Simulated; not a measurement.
# Density of states of 1H-TaS₂ bilayer

1H-TaS₂ bilayer, with a = 3.338 Å in the plane. Computed with PBEsol (a plane-wave cutoff of 420 eV and 12 × 12 × 1 k-points). The curves are smoothed (Gaussian, σ = 0.11 eV). Zero is the Fermi level.

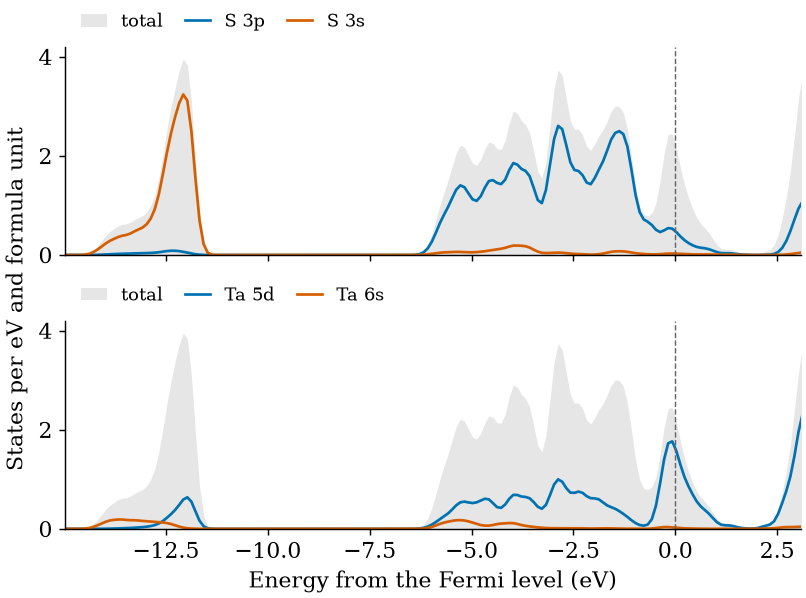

At the Fermi level the density of states is 2.3 states per eV and formula unit, mainly Ta 5d (73 %) with S 3p (22 %). The Fermi level lies at a peak of the curve, which within 1.5 eV falls to 0.79 below and 0.092 above. The highest peak of filled states in the plot, at about −12.1 eV, is mostly S 3s (82 %) with Ta 5d (15 %).

Spin–orbit coupling is left out; with Ta it would split and shift some states. The real material distorts into a charge-density wave below some temperature, which this small cell can't hold.

Measured cost: 13 s on 8 threads of Arm Neoverse N1, shared host (SCF, states at listed k-points, fields at the nuclei and DOS, PBEsol, TaS2, 6 atoms, k-mesh 12×12×1, cutoff 420 eV).
